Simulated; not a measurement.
# Electron bands of GaP

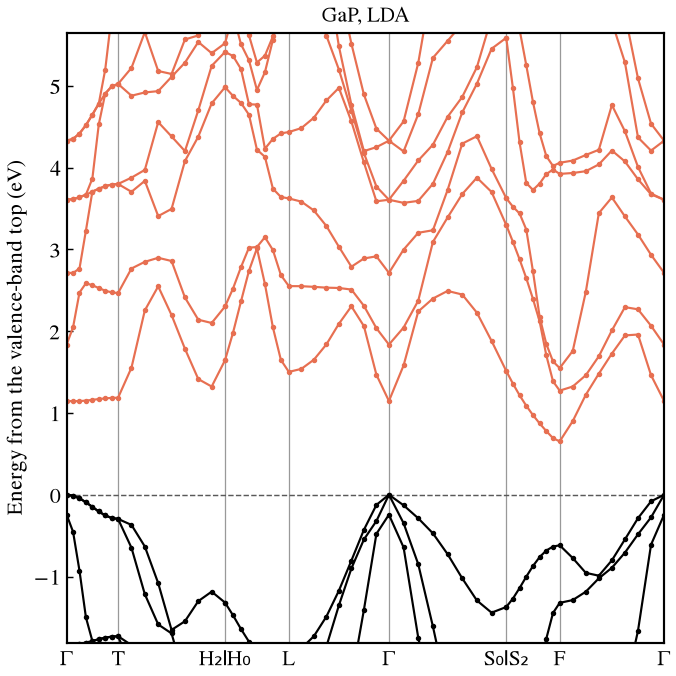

GaP in the trigonal space group R3̄m; a = 3.795 Å and c = 18.893 Å. The bands below were calculated with the LDA functional (a plane-wave cutoff of 420 eV and 9 × 9 × 9 k-points). Dots are the computed points. Zero is the top of the valence band.

Along this path the valence-band top lies at Γ and the conduction-band bottom at F. That makes an indirect gap of 0.65 eV. Vertical transitions start at 1.15 eV, at Γ. LDA as a rule gives too small a gap, so the measured one is probably larger. This is not the usual form of GaP, which has the space group F4̄3m.

| point | highest filled (eV) | lowest empty (eV) | difference (eV) |
| --- | --- | --- | --- |
| Γ | 0.00 | 1.15 | 1.15 |
| T | −0.30 | 1.19 | 1.48 |
| H₂ | −1.32 | 1.65 | 2.96 |
| H₀ | −1.32 | 1.65 | 2.96 |
| L | −1.93 | 1.50 | 3.43 |
| S₀ | −1.37 | 1.51 | 2.89 |
| S₂ | −1.37 | 1.51 | 2.89 |
| F | −0.62 | 0.65 | 1.27 |

Some of these levels lie outside the frame of the plot.

What the underlying runs cost (LDA, GaP, 4 atoms, k-mesh 9×9×9, cutoff 420 eV), all on 2 threads of Intel Xeon 6975P-C (Granite Rapids), shared host:

| run | dense mesh | wall time |
| --- | --- | --- |
| cell relaxation | – | 4.6 s |
| SCF, dense-mesh levels and bands, from a saved state | 12×12×12 | 5.5 s |
